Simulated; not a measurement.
Geometry optimisation.

```
crystal:
  lattice:
    - [11.3, 0.0, 0.0]
    - [0.0, 9.3, 0.0]
    - [0.0, 0.0, 2.7250895288]
  atoms:
    - { symbol: Sn, position: [0.3976214487, 0.5, 0.0], spin: 0.5 }
    - { symbol: As, position: [0.6023785513, 0.5, 0.5], spin: 0.5 }
basis:
  ecutwfc: 420
kpoints:
  mp_grid: { grid: [1, 1, 24] }
hamiltonian:
  xc: pbesol
scf:
  occupations: { method: tetrahedron_uncorrected }
  mixing: { preconditioner: none }
output:
  forces: true
  eigenvalues: true
  stress: true
magnetization:
  spin_polarized: true
relax:
  adjacent_minimum: "off"
  f_tol: 0.01
  max_steps: 45
  cell: { fix: [a, b, alpha, beta, gamma], stress_tol: 0.03 }
```

Launched with:
```bash
dft run input.yaml --threads 2 --pin off --max-ram 5120MiB --backend cpu --events-out ev --progress --plain --runs-dir out
```

Q: How does the optimisation go?

A: The optimisation met its thresholds at geometry 9, counting the start as the first. The energy fell by about 110 meV/atom from the first step to the last. Step 4 went uphill and was rejected by the line search. The largest force component goes from about 0.53 eV/Å at the start to 10⁻³ eV/Å at the end, with a peak of 1.8 eV/Å at step 4. The volume grows from 143.2 to 160.4 Å³ per atom (+12 %), as the pressure goes from 0.91 GPa to about 0 GPa.

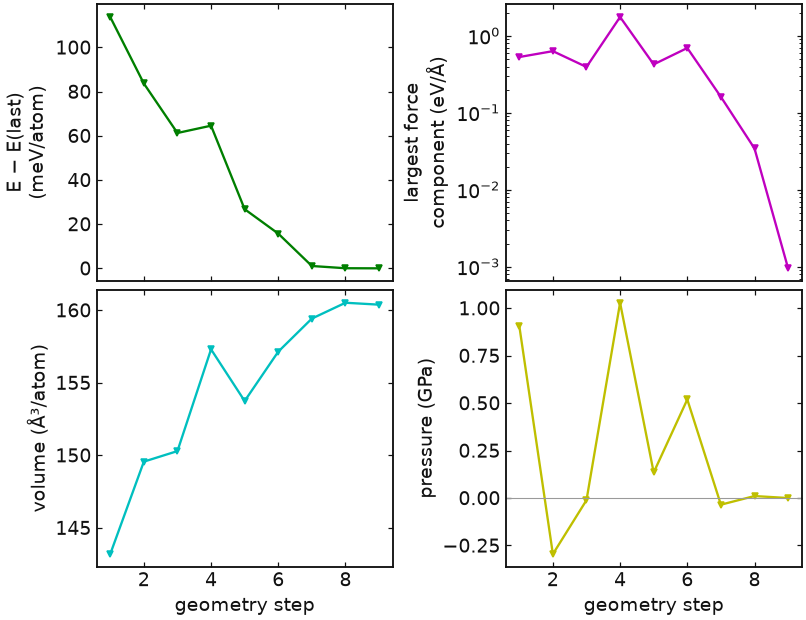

History of the run, step by step. A closing SCF on a freshly chosen basis isn't drawn.

Cost: the run behind this (2 atoms in its input) took 1.8 min of wall time on 2 threads of Arm Neoverse V2. The host was shared with other jobs. The program was a development build.
